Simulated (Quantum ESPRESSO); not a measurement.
# Simulated emission lines of square MgCl₂ monolayer

Square MgCl₂ monolayer, with a = 3.933 Å in the plane. Computed with LDA in Quantum ESPRESSO (a plane-wave cutoff of 544 eV and 8 × 8 × 1 k-points). Each emission line was made from the density of states around the emitting atom, broadened by 0.2 eV (Gaussian, full width), by the core hole's lifetime and by 0.05 eV more for each eV of depth, for the lifetime of the hole that is left in the band, without transition matrix elements; energies count from the valence-band top, not from the core level.

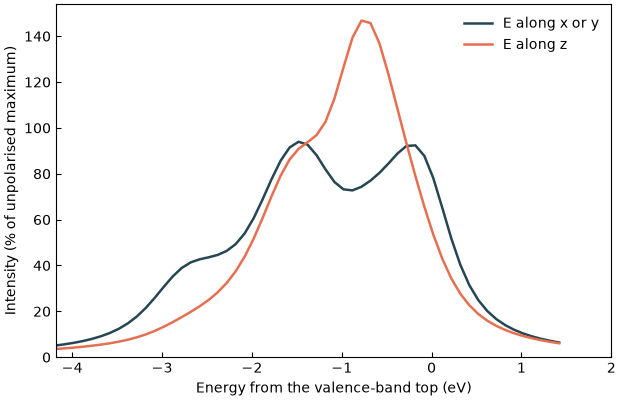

Peaks of over 60 % of a curve's maximum lie at −1.5 and −0.2 eV with E along x or y; −0.8 eV with E along z. The Cl K-beta line shows p states of Cl, and light polarised along an axis picks the p orbitals that point along it. The difference between the curves is the anisotropy of these orbitals in the crystal.

Measured cost of this study's runs, whether or not they are used above (LDA, MgCl2, 3 atoms, k-mesh 8×8×1, cutoff 544.2 eV), all on 4 MPI ranks of Intel Xeon Platinum 8488C (Sapphire Rapids), shared host:

| program | run | wall time |
| --- | --- | --- |
| Quantum ESPRESSO's pw.x | SCF | 21 s |
| Quantum ESPRESSO's projwfc.x | projections | 1.6 s |

Each time is that of one step. Some steps read the files of earlier runs, which need not all be listed here.

[This study's Quantum ESPRESSO runs used version 7.5.]
